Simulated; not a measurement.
## Run report: WNH₂SClO, molecular dynamics

System: WNH₂SClO.
Method: RKS r2SCAN-rvv10/def2-SVP.

The geometry comes from this level: PBE0-D4/def2-TZVP. Figures and captions count atoms from 1; the log counts them from 0 in places.

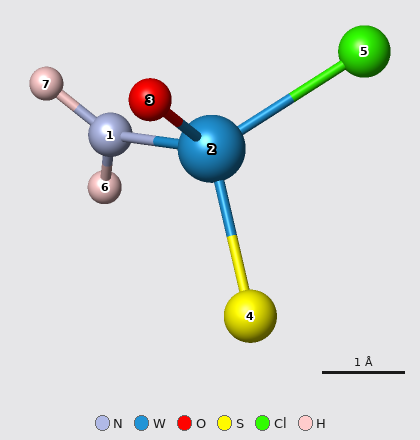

The structure as given in the input (ball-and-stick view, seen at a tilt; atoms are numbered from 1 in the order of the input). Sticks mark near contacts. Bond lengths as drawn: Cl–W 2.27 Å, H–N 1.01 Å, N–W 1.92 Å, O–W 1.69 Å and S–W 2.13 Å.

### The input
```yaml
crystal:
  periodic: [false, false, false]
  atoms:
    - {symbol: N, position_ang: [-0.583377, 0.670565, 0.838058]}
    - {symbol: W, position_ang: [0.385707, -0.395728, -0.430682]}
    - {symbol: O, position_ang: [1.554391, -1.264387, 0.435884]}
    - {symbol: S, position_ang: [-0.988512, -1.715584, -1.386510]}
    - {symbol: Cl, position_ang: [1.414105, 0.916667, -1.970651]}
    - {symbol: H, position_ang: [-1.564315, 0.896638, 0.760423]}
    - {symbol: H, position_ang: [-0.218008, 0.891838, 1.753477]}
basis:
  gaussian: {orbitals: def2-SVP}
hamiltonian: {xc: {name: r2SCAN}, dispersion: rvv10}
md: {timestep: 1 fs, n_steps: 20, ensemble: nvt_langevin, temperature: 700, initial_velocities: maxwell_boltzmann, friction: 0.01, seed: 619}
```

Launched with:
```bash
dft run in.yaml --threads 4 --pin off --events-out ev --progress --plain --max-ram 10444MiB
```

### What the program printed
```
Functional definition: r2SCAN+rVV10
  name "r2SCAN+rVV10"
  cite "Furness, Kaplan, Ning, Perdew & Sun, J. Phys. Chem. Lett. 11, 8208 (2020) doi:10.1021/acs.jpclett.0c02405"
  cite "Furness, Kaplan, Ning, Perdew & Sun, J. Phys. Chem. Lett. 11, 9248 (2020) doi:10.1021/acs.jpclett.0c03077"
  cite "Vydrov & Van Voorhis, J. Chem. Phys. 133, 244103 (2010) doi:10.1063/1.3521275"
  cite "Sabatini, Gorni & de Gironcoli, Phys. Rev. B 87, 041108(R) (2013) doi:10.1103/PhysRevB.87.041108"
  cite "Ning et al., Phys. Rev. B 106, 075422 (2022) doi:10.1103/PhysRevB.106.075422"
  parent "r2scan"
  parameter k0 = 0.174
  parameter k1 = 0.065
  parameter a1 = 4.9479
  exchange = r2scan_x(k0 = k0, k1 = k1, a1 = a1)
  correlation = r2scan_c + rvv10(11.95, 0.0093)
1138 factors; their error is unknown
mean field evaluation 1: about -28730.9609 eV, gradient 8.2e1 eV
mean field evaluation 2: about -28525.9340 eV, gradient 2.8e2 eV
mean field evaluation 4: about -28741.2270 eV, gradient 3.7e1 eV
mean field evaluation 8: about -28744.0830 eV, gradient 2.0e0 eV
mean field evaluation 16: about -28744.0240 eV, gradient 2.5e-3 eV
mean field -28744.02395754 eV, -1056.3233970403 hartree, gradient 1.2e-5 eV, S^2 0.000000; 0 other end points of the search recorded, 0 dependent functions left out
the calculation of the forces begins
reference -28744.02397937 eV, -1056.3233978428 hartree; 32, 32 occupied and 74, 74 virtual orbitals, 1138 factors
md step     0: t =     0.00 fs  T =   600.0 K  F+E_penalty+E_count = -28744.02395754 eV  E_kin = 0.542892 eV  (35 SCF iters)
these checks for a lower state are left out or cut short: starts, cluster_reference, orbital_swaps, neighbouring_geometries, increment
1138 factors; their error is unknown
mean field -28744.01870661 eV, -1056.3232040723 hartree, gradient 1.0e-5 eV, S^2 0.000000; 0 other end points of the search recorded, 0 dependent functions left out
[... from here on the field's lines of each further geometry are left out, up to the last ...]
md step     1: t =     1.00 fs  T =   615.2 K  F+E_penalty+E_count = -28744.01870661 eV  E_kin = 0.556614 eV  (35 SCF iters)
md step     2: t =     2.00 fs  T =   551.6 K  F+E_penalty+E_count = -28744.00554617 eV  E_kin = 0.499139 eV  (36 SCF iters)
md step     3: t =     3.00 fs  T =   605.6 K  F+E_penalty+E_count = -28743.98062712 eV  E_kin = 0.547955 eV  (36 SCF iters)
md step     4: t =     4.00 fs  T =   508.0 K  F+E_penalty+E_count = -28743.94898559 eV  E_kin = 0.459646 eV  (36 SCF iters)
md step     5: t =     5.00 fs  T =   524.2 K  F+E_penalty+E_count = -28743.91940617 eV  E_kin = 0.474347 eV  (34 SCF iters)
md step     6: t =     6.00 fs  T =   465.8 K  F+E_penalty+E_count = -28743.90033923 eV  E_kin = 0.421437 eV  (35 SCF iters)
md step     7: t =     7.00 fs  T =   489.7 K  F+E_penalty+E_count = -28743.89974874 eV  E_kin = 0.443115 eV  (35 SCF iters)
md step     8: t =     8.00 fs  T =   442.4 K  F+E_penalty+E_count = -28743.90134150 eV  E_kin = 0.400259 eV  (35 SCF iters)
md step     9: t =     9.00 fs  T =   398.9 K  F+E_penalty+E_count = -28743.88905813 eV  E_kin = 0.360957 eV  (36 SCF iters)
md step    10: t =    10.00 fs  T =   423.7 K  F+E_penalty+E_count = -28743.86705259 eV  E_kin = 0.383356 eV  (35 SCF iters)
md step    11: t =    11.00 fs  T =   424.4 K  F+E_penalty+E_count = -28743.85679537 eV  E_kin = 0.383993 eV  (36 SCF iters)
md step    12: t =    12.00 fs  T =   387.6 K  F+E_penalty+E_count = -28743.85626824 eV  E_kin = 0.350722 eV  (36 SCF iters)
md step    13: t =    13.00 fs  T =   316.3 K  F+E_penalty+E_count = -28743.82824101 eV  E_kin = 0.286159 eV  (36 SCF iters)
md step    14: t =    14.00 fs  T =   260.5 K  F+E_penalty+E_count = -28743.78319709 eV  E_kin = 0.235725 eV  (36 SCF iters)
md step    15: t =    15.00 fs  T =   290.0 K  F+E_penalty+E_count = -28743.76256196 eV  E_kin = 0.262426 eV  (36 SCF iters)
md step    16: t =    16.00 fs  T =   329.8 K  F+E_penalty+E_count = -28743.77071470 eV  E_kin = 0.298417 eV  (36 SCF iters)
md step    17: t =    17.00 fs  T =   312.8 K  F+E_penalty+E_count = -28743.78912754 eV  E_kin = 0.282995 eV  (36 SCF iters)
md step    18: t =    18.00 fs  T =   327.8 K  F+E_penalty+E_count = -28743.78744746 eV  E_kin = 0.296615 eV  (36 SCF iters)
md step    19: t =    19.00 fs  T =   280.0 K  F+E_penalty+E_count = -28743.76737707 eV  E_kin = 0.253311 eV  (35 SCF iters)
the calculation of the forces begins
reference -28743.77311466 eV, -1056.3141787345 hartree; 32, 32 occupied and 74, 74 virtual orbitals, 1138 factors
1138 factors; their error is unknown
mean field evaluation 192: about -28739.7111 eV, gradient 4.5e1 eV
mean field -28743.77309278 eV, -1056.3141779304 hartree, gradient 2.0e-5 eV, S^2 0.000000; 1 other end points of the search recorded, 0 dependent functions left out
the calculation of the forces begins
reference -28743.77311466 eV, -1056.3141787345 hartree; 32, 32 occupied and 74, 74 virtual orbitals, 1138 factors
md step    20: t =    20.00 fs  T =   276.2 K  F+E_penalty+E_count = -28743.77309278 eV  E_kin = 0.249939 eV  (36 SCF iters)
```

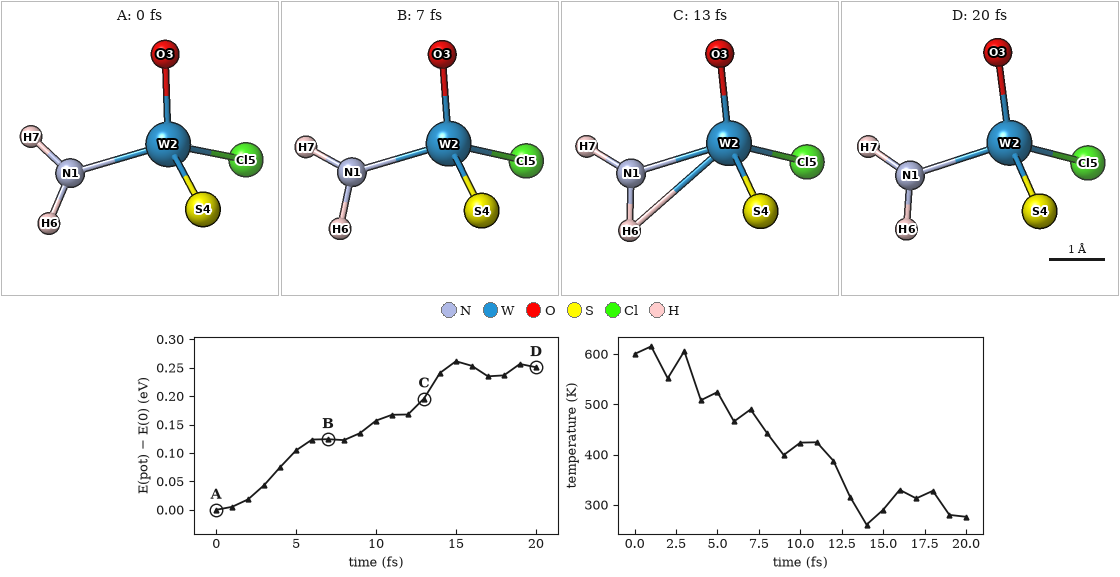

Frames of the molecular dynamics (ball-and-stick, seen at a tilt) above the curves, on which the letters mark them. The trajectory kept here has 21 frames over 20 fs. The temperature starts at 600 K, ranges from 261 to 615 K and averages 330 K over the second half. The potential energy ends 0.251 eV above its first value. After an unweighted best fit of the last frame on the first, the root-mean-square displacement is 0.15 Å, and H6 has moved furthest (0.26 Å).

```
Total energy: -28743.77311466 eV, -1056.3141787345 hartree
Atom 0 at    -0.712954     0.464537     0.864193 Å, force     1.414198    -0.440239    -0.861044 eV/Å
Atom 1 at     0.416511    -0.404473    -0.426897 Å, force     0.403083    -1.470200     1.366037 eV/Å
Atom 2 at     1.474848    -1.362462     0.572400 Å, force    -0.722785     0.998945    -1.200695 eV/Å
Atom 3 at    -1.028977    -1.665595    -1.388608 Å, force     0.229316    -0.053150    -0.248650 eV/Å
Atom 4 at     1.395041     0.992985    -1.974963 Å, force     0.083545    -0.063620     0.175542 eV/Å
Atom 5 at    -1.506514     0.883335     0.452795 Å, force    -1.595128     0.713043    -0.181128 eV/Å
Atom 6 at    -0.447814     0.823970     1.755246 Å, force     0.187770     0.315222     0.949938 eV/Å
Dipole moment:    -0.318381     0.677844     0.374463 e Å
```

### Trajectory as extended XYZ (Å, eV, eV/Å), 14 of the 21 frames kept, from step=0 to step=20
```
7
Properties=species:S:1:pos:R:3:forces:R:3 step=0 time_fs=0.0 energy=-28744.02396 temperature=600.0
N    -0.5834    0.6706    0.8381    0.1341  -0.1193  -0.1933
W     0.3857   -0.3957   -0.4307   -0.2038   0.5024  -0.1930
O     1.5544   -1.2644    0.4359    0.5625  -0.4820   0.4607
S    -0.9885   -1.7156   -1.3865   -0.3613  -0.3701  -0.2198
Cl    1.4141    0.9167   -1.9707    0.1798   0.2197  -0.2733
H    -1.5643    0.8966    0.7604   -0.4367   0.1278   0.0107
H    -0.2180    0.8918    1.7535    0.1253   0.1216   0.4080
7
Properties=species:S:1:pos:R:3:forces:R:3 step=2 time_fs=2.0 energy=-28744.00555 temperature=551.6
N    -0.5817    0.6385    0.8323   -0.3424   0.6358   0.8235
W     0.3897   -0.3955   -0.4303   -0.3328   0.0919  -0.6536
O     1.5387   -1.2696    0.4469    0.8299  -0.6213   0.5731
S    -0.9978   -1.7160   -1.3876   -0.1954  -0.2075  -0.1274
Cl    1.4100    0.9231   -1.9705    0.2176   0.2455  -0.2797
H    -1.5562    0.8860    0.6890   -0.2482   0.0496  -0.0390
H    -0.2885    0.9294    1.7722    0.0714  -0.1940  -0.2969
7
Properties=species:S:1:pos:R:3:forces:R:3 step=3 time_fs=3.0 energy=-28743.98063 temperature=605.6
N    -0.5824    0.6217    0.8314   -0.8253   1.1150   1.2676
W     0.3915   -0.3957   -0.4298   -0.3740  -0.1277  -0.8572
O     1.5317   -1.2732    0.4525    0.9105  -0.6530   0.5962
S    -1.0025   -1.7174   -1.3882   -0.0987  -0.1159  -0.0783
Cl    1.4084    0.9271   -1.9707    0.2223   0.2438  -0.2651
H    -1.5563    0.8891    0.6532    0.1284  -0.0751   0.0169
H    -0.3190    0.9459    1.7805    0.0368  -0.3871  -0.6801
7
Properties=species:S:1:pos:R:3:forces:R:3 step=5 time_fs=5.0 energy=-28743.91941 temperature=524.2
N    -0.5868    0.5926    0.8316   -2.0257   1.8309   1.2272
W     0.3952   -0.3964   -0.4291   -0.3999  -0.5758  -1.0391
O     1.5187   -1.2840    0.4666    0.9001  -0.5826   0.5138
S    -1.0127   -1.7199   -1.3870    0.0972   0.0590   0.0053
Cl    1.4049    0.9358   -1.9711    0.2257   0.2257  -0.2289
H    -1.5625    0.9043    0.5963    0.9853  -0.4338   0.1723
H    -0.3806    0.9672    1.7766    0.2173  -0.5234  -0.6506
7
Properties=species:S:1:pos:R:3:forces:R:3 step=6 time_fs=6.0 energy=-28743.90034 temperature=465.8
N    -0.5911    0.5796    0.8331   -2.3143   1.9059   0.8626
W     0.3971   -0.3969   -0.4291   -0.3564  -0.7776  -0.9951
O     1.5131   -1.2908    0.4745    0.8179  -0.4883   0.4126
S    -1.0170   -1.7195   -1.3864    0.1685   0.1186   0.0269
Cl    1.4030    0.9405   -1.9710    0.2266   0.2154  -0.2112
H    -1.5612    0.9062    0.5686    1.1512  -0.5248   0.2636
H    -0.4032    0.9689    1.7679    0.3064  -0.4493  -0.3593
7
Properties=species:S:1:pos:R:3:forces:R:3 step=8 time_fs=8.0 energy=-28743.90134 temperature=442.4
N    -0.6042    0.5566    0.8380   -1.6242   1.3277  -0.0110
W     0.4009   -0.3978   -0.4287   -0.1710  -1.1903  -0.7215
O     1.5044   -1.3050    0.4922    0.5311  -0.2029   0.1153
S    -1.0234   -1.7176   -1.3854    0.2881   0.2213   0.0597
Cl    1.3989    0.9495   -1.9709    0.2219   0.1914  -0.1700
H    -1.5268    0.8977    0.5182    0.3051  -0.2599   0.1818
H    -0.4310    0.9581    1.7458    0.4490  -0.0872   0.5458
7
Properties=species:S:1:pos:R:3:forces:R:3 step=9 time_fs=9.0 energy=-28743.88906 temperature=398.9
N    -0.6127    0.5468    0.8409   -0.8022   0.8205  -0.2460
W     0.4028   -0.3984   -0.4287   -0.1210  -1.3112  -0.5662
O     1.4997   -1.3115    0.5001    0.4226  -0.0892  -0.0044
S    -1.0256   -1.7160   -1.3852    0.3302   0.2554   0.0663
Cl    1.3978    0.9537   -1.9712    0.2147   0.1737  -0.1435
H    -1.5031    0.8874    0.4971   -0.5133   0.0624  -0.0101
H    -0.4367    0.9502    1.7379    0.4690   0.0885   0.9038
7
Properties=species:S:1:pos:R:3:forces:R:3 step=11 time_fs=11.0 energy=-28743.85679 temperature=424.4
N    -0.6318    0.5266    0.8463    0.1393   0.3672  -0.2559
W     0.4063   -0.3995   -0.4289   -0.0495  -1.4770  -0.2696
O     1.4909   -1.3233    0.5151    0.2362   0.1112  -0.2186
S    -1.0305   -1.7106   -1.3851    0.3949   0.2905   0.0615
Cl    1.3969    0.9614   -1.9738    0.1900   0.1300  -0.0754
H    -1.4816    0.8658    0.4462   -1.1651   0.4290  -0.0298
H    -0.4323    0.9320    1.7389    0.2543   0.1491   0.7879
7
Properties=species:S:1:pos:R:3:forces:R:3 step=12 time_fs=12.0 energy=-28743.85627 temperature=387.6
N    -0.6409    0.5170    0.8492   -0.3005   0.6652  -0.3807
W     0.4076   -0.4001   -0.4288    0.0160  -1.5396  -0.0638
O     1.4878   -1.3284    0.5233    0.1138   0.2316  -0.3536
S    -1.0323   -1.7067   -1.3852    0.4035   0.2781   0.0421
Cl    1.3961    0.9651   -1.9746    0.1786   0.1112  -0.0453
H    -1.4934    0.8607    0.4145   -0.4542   0.2170   0.4414
H    -0.4273    0.9237    1.7483    0.0428   0.0365   0.3599
7
Properties=species:S:1:pos:R:3:forces:R:3 step=14 time_fs=14.0 energy=-28743.78320 temperature=260.5
N    -0.6571    0.5008    0.8536   -1.0198   1.3825  -0.3599
W     0.4098   -0.4014   -0.4286    0.1774  -1.6125   0.3189
O     1.4852   -1.3376    0.5365   -0.1374   0.4641  -0.6090
S    -1.0337   -1.6989   -1.3859    0.3902   0.2265  -0.0124
Cl    1.3953    0.9729   -1.9763    0.1462   0.0643   0.0212
H    -1.5197    0.8661    0.3604    0.8468  -0.2314   1.3583
H    -0.4149    0.9061    1.7766   -0.4035  -0.2934  -0.7171
7
Properties=species:S:1:pos:R:3:forces:R:3 step=15 time_fs=15.0 energy=-28743.76256 temperature=290.0
N    -0.6667    0.4935    0.8557   -0.8342   1.3708  -0.3243
W     0.4110   -0.4019   -0.4286    0.2574  -1.6423   0.5427
O     1.4846   -1.3425    0.5426   -0.2763   0.5902  -0.7437
S    -1.0333   -1.6944   -1.3863    0.3733   0.1924  -0.0464
Cl    1.3951    0.9763   -1.9764    0.1344   0.0464   0.0460
H    -1.5214    0.8668    0.3530    0.8465  -0.2318   1.4274
H    -0.4126    0.8931    1.7838   -0.5011  -0.3258  -0.9016
7
Properties=species:S:1:pos:R:3:forces:R:3 step=17 time_fs=17.0 energy=-28743.78913 temperature=312.8
N    -0.6864    0.4805    0.8588    0.2601   0.6789  -0.3138
W     0.4132   -0.4028   -0.4282    0.4513  -1.6666   0.9553
O     1.4827   -1.3516    0.5560   -0.5472   0.8314  -1.0052
S    -1.0310   -1.6830   -1.3872    0.3104   0.0945  -0.1310
Cl    1.3951    0.9839   -1.9761    0.1068   0.0009   0.1041
H    -1.5050    0.8655    0.3763   -0.2054   0.1777   0.8271
H    -0.4212    0.8616    1.7769   -0.3759  -0.1167  -0.4366
7
Properties=species:S:1:pos:R:3:forces:R:3 step=18 time_fs=18.0 energy=-28743.78745 temperature=327.8
N    -0.6956    0.4752    0.8606    0.9375   0.0457  -0.5368
W     0.4141   -0.4031   -0.4277    0.4973  -1.6511   1.1235
O     1.4807   -1.3558    0.5624   -0.6504   0.9261  -1.1095
S    -1.0304   -1.6771   -1.3874    0.2841   0.0488  -0.1686
Cl    1.3950    0.9873   -1.9756    0.0955  -0.0225   0.1313
H    -1.4967    0.8658    0.4026   -1.0329   0.5191   0.2935
H    -0.4309    0.8462    1.7635   -0.1311   0.1339   0.2667
7
Properties=species:S:1:pos:R:3:forces:R:3 step=20 time_fs=20.0 energy=-28743.77309 temperature=276.2
N    -0.7130    0.4645    0.8642    1.4142  -0.4402  -0.8610
W     0.4165   -0.4045   -0.4269    0.4031  -1.4702   1.3660
O     1.4748   -1.3625    0.5724   -0.7228   0.9989  -1.2007
S    -1.0290   -1.6656   -1.3886    0.2293  -0.0532  -0.2487
Cl    1.3950    0.9930   -1.9750    0.0835  -0.0636   0.1755
H    -1.5065    0.8833    0.4528   -1.5951   0.7130  -0.1811
H    -0.4478    0.8240    1.7552    0.1878   0.3152   0.9499
```

### Key numbers

```tsv
quantity	value
outcome	finished
mean temperature over the second half	330 K
trajectory	20 steps, 20 fs
ensemble	nvt_langevin
temperature in the input	700 K
time step	1 fs
potential energy (last step)	−28743.7731 eV
SCF solution under orbital rotations (last step)	stable
largest force (length of the vector) (last step)	2.047 eV/Å
dipole moment (last step)	4.02 D
hardware	4 threads of Arm Neoverse V1, 23 GiB of memory available, shared host
wall time	1.9 min (CPU time 7.3 min)
peak memory	0.44 GiB
```

So short a trajectory is not equilibrated. The logged temperature at the start can lie below the typed one, since it is counted over all degrees of freedom. The temperature stays far from the 700 K of the thermostat over the second half: the run isn't equilibrated.
